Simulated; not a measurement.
# Charge state +3 of Al_i (6-fold void) in AlN (F-43m), part 2 of 2

Wanted: the geometry of Al_i (6-fold void) at charge +3 in AlN (F-43m), and the states that it brings. We take a cell of 54 host atoms with 1 Al put in.

Plane-wave PAW DFT, r2SCAN; relaxation and single points of a defect supercell at fixed charge in a uniform background.

So far: The starting structure; Relaxation, r2SCAN.

## 3. Single point on the relaxed structure

Level of this step: plane-wave PAW DFT, r2SCAN; single point of a charged defect supercell on the structure relaxed with r2SCAN.

The relaxed structure is kept and the sampling changed to a 2×2×2 shifted mesh. This run also reports how far each state near the gap is spread.

The sampling is now a 2×2×2 shifted mesh.

Contents of qp3.point/input.yaml:

```yaml
crystal:
  checkpoint: "../qp3.relax.run"
  host: checkpoint
total_charge: 3
basis:
  ecutwfc: 500
  xc_grid: 2
hamiltonian:
  xc: r2scan
kpoints:
  mp_grid: { grid: [2, 2, 2], shift: [0.5, 0.5, 0.5] }
scf:
  occupations: { method: fermi_dirac, width: 0.01 }
  max_iter: 60
output:
  forces: true
  eigenvalues: true
  charged_corrections:
    epsilon: 4.64
    static_epsilon: 8.52
    defect_position: [0.875, 0.208333, 0.208333]
  eigenstates: { localisation: true }
  populations: true
  band_densities: [{ bands: [v1, v1] }, { bands: [c1, c1] }]
  write_density: true
  write_potential: true
  volumetric_format: npy
checkpoint:
  read: "../qp3.relax.run"
  write: "../qp3.point.run"
  compress: false
  write_wavefunctions: false
  write_every: 100000
```

Launch:

```sh
> dft run input.yaml --threads 4 --pin off --max-ram 7536MiB --backend cpu --events-out ev --progress --plain --runs-dir out
```

Numbers of over 12 decimals in the logs are rounded to 6 here.

The log of the run:

```text
[...]
Warning: the atoms were moved onto the symmetric positions of the space group found under crystal.symmetry.tolerance 1.0e-5 (fractional; [...]
Warning: checkpoint.read: the run can stay near the saved state's solution: 43 site(s) moved relative to the saved geometry (max |Δs| = 4.513e-6 fractional); [...]
crystal.checkpoint: the structure is that of <dir>, a `relax` run, at its step 12: its result, under r2scan at a charge of 3 e; 55 atoms read, 0 with a starting moment; crystal.structure_sha256 for this input is
[...]
Crystal: 55 atoms, lattice volume = 563.217 Å³
Basis set: ecut = 500 eV, 14331 PW (Γ), exchange–correlation on 144×144×144 points (8 copies of the dense FFT grid, shifted against one another)
Bands: 163, of which v1, the nominal top of the filled ones, is band 108 counted from 1 (107 counted from 0)
Symmetry: 2 space group operations
[...]
k-points: 3 of 8 (time reversal used)
[...]
SCF iter   7: F=-25632.768790 eV  HF=-25632.768790 eV  |F-HF|=3.67e-10  |Δ(HF+E_count)|=   6.04e-8  Δρ=1.00e-6  dr2=4.43e-9  dr2_τ=4.61e-10  ethr=4.63e-11  ⟨swp⟩=14.7  Hψ=3215  notcnv=0
SCF 1 converged in 7 iterations: F = -25632.768790 eV  dr2 = 4.43e-9
[...]
SCF converged after 7 iterations
Free energy (F): -25632.768790 eV
[...]
Internal energy: -25632.768790 eV  (E = F + TS)
E sigma→0 (E₀):  -25632.768790 eV
Fermi energy:    9.035126 eV
[...]
--- Forces (eV/Å), atoms counted from 1 ---
  atom   1  Al     0.01340198     0.03708517     0.03801690
  atom   2  N     -0.10235968     0.08425679     0.08438149
  atom   3  Al     0.03449317     0.03871972     0.03475478
  [... 3 atoms left out ...]
  atom   7  Al     0.03356663     0.03356663     0.03908726
  [... 1 atom left out ...]
  atom   9  Al     0.03204751     0.03204751     0.03184151
  [... 28 atoms left out ...]
  atom  38  N     -0.07336516    -0.07336516    -0.07305737
  [... 1 atom left out ...]
  atom  40  N      0.08323582     0.08323582    -0.10154856
  [... 3 atoms left out ...]
  atom  44  N      0.08425679    -0.10235968     0.08438149
  atom  45  Al     0.03871972     0.03449317     0.03475478
  atom  46  N     -0.05527042    -0.03271746    -0.03198391
  [... 8 atoms left out ...]
  atom  55  Al    -0.04221648    -0.04221648    -0.04269106
  max |Σ_I F_I| component: 8.22e-2 eV/Å
--- Charged-cell corrections in eV (Makov–Payne, q = +3.000 e, ε = 4.640 of the electrons, 8.520 with the ions) ---
[...]
E_corr1          = +4.884205  (monopole, q²α_M/2εL)
  F Makov-Payne    = n/a  (the rows are of the electrons' constant alone; dft place-levels tells what screens the charge)
[...]
--- Band table (eV) ---
[...]
[... further k-points left out ...]
--- Löwdin populations: 55 sites ---
  site symbol       q [e]
     0     Al      1.8140
     1      N      5.9878
     2     Al      1.8148
  [... 3 atoms left out ...]
     6     Al      1.8148
  [... 1 atom left out ...]
     8     Al      1.8086
  [... 28 atoms left out ...]
    37      N      5.9883
  [... 1 atom left out ...]
    39      N      5.9878
  [... 3 atoms left out ...]
    43      N      5.9878
    44     Al      1.8148
    45      N      6.0486
  [... 8 atoms left out ...]
    54     Al      1.9336
  spilling = 0.008589 (of n_electrons = 216.000000)
--- Band densities, each state counted as filled ---
  window                                       electrons  max residual (eV)  cut levels
  bands: [v1, v1]                               2.000000             3.4e-9           1
  bands: [c1, c1]                               2.000000             1.6e-4           1
```

The job ended after 37 s (4 threads of Arm Neoverse V1, shared host; peak memory 2 GiB).

Reading the cycles: dr2 is the Hartree energy of the density residual (eV), the measure of convergence; HF is the Harris–Foulkes estimate of the energy, which meets the free energy F at convergence.

Under r2SCAN at a 2×2×2 shifted mesh the largest force component on this structure is 0.10 eV/Å, so it isn't at rest in these settings.

From eigenstates.tsv, first k-point; energies on the run's zero. The participation number counts the atoms that a state is spread over, of 55; bands count from 0.

```
spin  band  energy (eV)  occupation  participation  largest share on  share
both   102        6.601        2.00           12.9               N36   0.21
both   103        6.620        2.00           24.7               N18   0.06
both   104        6.681        2.00           22.9               N36   0.12
both   105        6.681        2.00           22.9               N36   0.12
both   106        6.965        2.00           17.6               N34   0.14
both   107        6.965        2.00           17.6               N18   0.12
both   108       11.784        0.00           45.9              Al55   0.04
both   109       11.784        0.00           45.9              Al55   0.04
both   110       11.915        0.00           41.8              Al55   0.05
both   111       12.031        0.00           50.6               N38   0.04
both   112       12.588        0.00           42.5              Al41   0.05
```

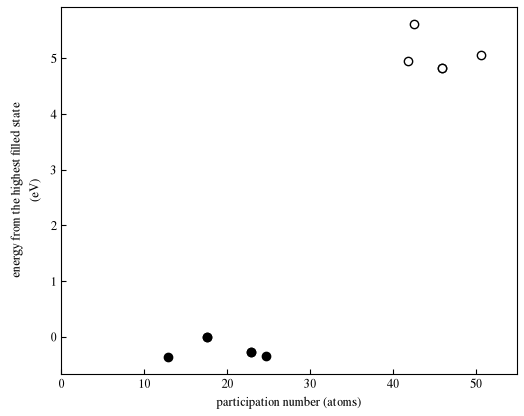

States next to the filling edge at the first k-point: energy against spread. Filled marks are occupied, open marks empty.

Under r2SCAN at the first k-point of a 2×2×2 shifted mesh, the highest filled state is spread over 18 of 55 atoms, and the lowest empty one, 4.82 eV above it, is spread over 46 of 55 atoms.

Löwdin populations of the atoms near the centre, and their excess over far atoms of the same element, which can also hold differences between inequivalent host sites (the log counts sites from 0):

```csv
atom,distance from the centre (Å),electrons,excess
Al55,0.93,1.934,0.100
N40,1.73,5.988,-0.052
N44,1.74,5.988,-0.052
N2,1.74,5.988,-0.052
Al45,2.02,1.815,-0.019
Al3,2.02,1.815,-0.019
Al7,2.02,1.815,-0.019
N38,2.74,5.988,-0.052
```

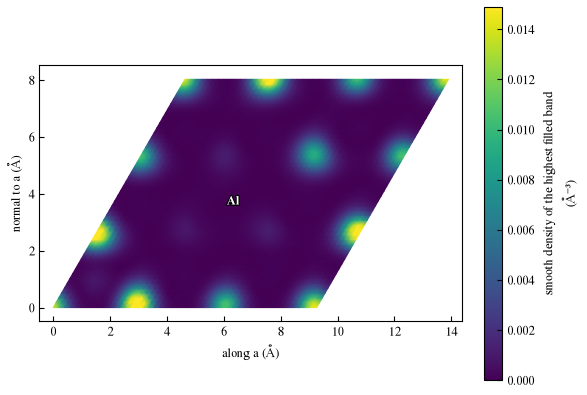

Smooth density of the highest filled band in the ac plane at fractional y = 0.208, through the centre, with atoms of Al within 0.45 Å of it.

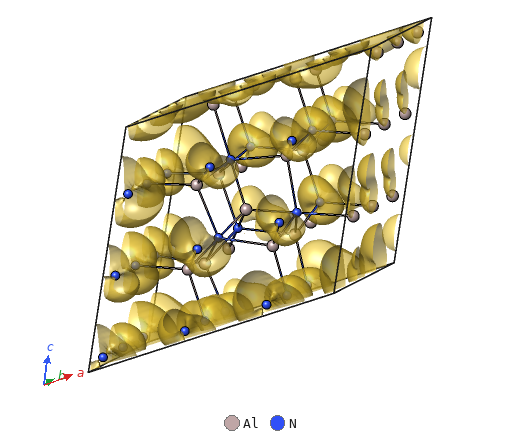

Surface of smooth density of the highest filled band = 0.0081 Å⁻³, which holds about 70 % of the integral of its size. Bonds to atoms that aren't drawn are left out.

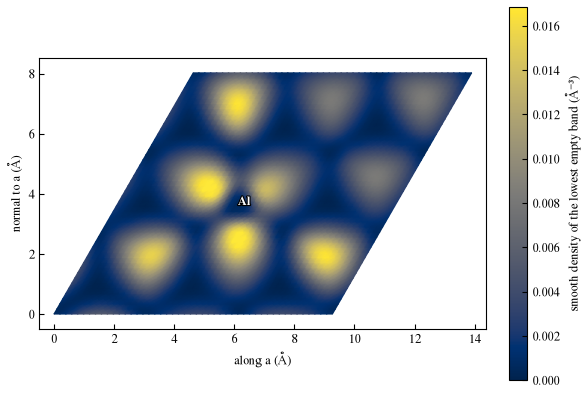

Smooth density of the lowest empty band in the ac plane at fractional y = 0.208, through the centre, with atoms of Al within 0.45 Å of it.

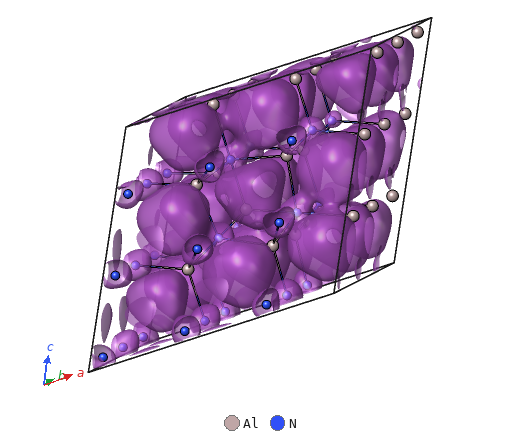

Surface of smooth density of the lowest empty band = 0.0037 Å⁻³, which holds about 70 % of the integral of its size. Bonds to atoms that aren't drawn are left out.

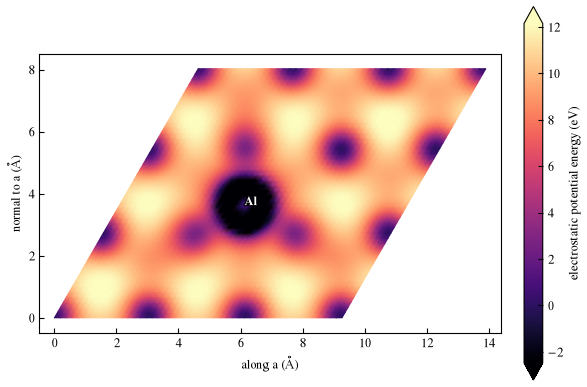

Electrostatic potential energy in the ac plane at fractional y = 0.208, through the centre, with atoms of Al within 0.45 Å of it. With pseudopotentials it is smooth inside the atoms' cores, unlike the true potential.

From the caveats of place-levels on the r2SCAN run of this state at a 2×2×2 shifted mesh, each cut to its opening words:

- charge +3: how wide its charge is, is not read beside other atoms or cores, and a band state would take no correction
- charge +3: its alignment with the host at atomic sites is doubtful: the mean over the far sites moves by -0.0840 eV from their farther parts to their nearer, more than [...]
- charge +3: the far atoms show a dipole or second moment of the defect's charge, for which the correction takes or leaves out 0.428 eV: further moments aren't read, and [...]

## 4. Results

```yaml
charge: +3
total_moment: none, the run has no spin polarisation
energy_gained_in_the_first_finished_relaxation_of_this_state_as_set_up: 15.52 eV, from the start as set up
largest_displacement_from_the_places_given_at_the_start: 0.93 Å
neighbours_of_al55: N 1.81, N 1.81, N 1.81, N 1.81, Al 2.41, Al 2.41, Al 2.41, Al 2.41, Al 2.41, Al 2.41 Å
highest_filled_state_at_the_first_k_point: spread over 18 of 55 atoms
lowest_empty_state_at_the_first_k_point: 4.82 eV above it, spread over 46 of 55 atoms
```

In words: At charge +3 the cell relaxes by 15.52 eV from its start (a figure that depends in part on that start) in its first finished relaxation; after the last one (r2SCAN) atoms stand up to 0.93 Å from the places given at the start; at the first k-point the highest filled state is spread over 18 of 55 atoms and the lowest empty one lies 4.82 eV above it. place-levels (r2SCAN) holds charge +3 at 0 μB, and puts (+3/+2) at 3.06 eV above the valence top, with a gap of 3.93 eV. The energy fell by 15.518 eV from the randomly displaced start; against the sites as typed, Al55 ends farthest off, by 0.93 Å, once the mean shift is taken out. Al55 ends 0.93 Å from where it was put, so the defect's name tells the start alone. Against a neutral run at the same places, place-levels reads the difference in charge as wide (2.48 Å where it is widest against the cell, wide from 1.31 Å); the carrier so read can be that of either run. What this leaves open: r2SCAN makes the gap too small and tends to spread out bound carriers; force components of up to 0.10 eV/Å remain in a run at the final settings.

[Logs are printed without paths, hosts, clocks, repeated set-up lines and the standing remarks that a program may print on its own settings, such as how far it seeks lower states.]

[Hosts, paths, dates, database ids (printed as entryN), source tags and the programs' standing remarks are cut or masked in the printed files.]

[A defect's name tells the site on which it was built; relaxed atoms can leave that site.]

[For some hosts the program warned that the k-mesh of the response run may be too coarse for force constants and the static dielectric constant; such warnings are not shown here.]
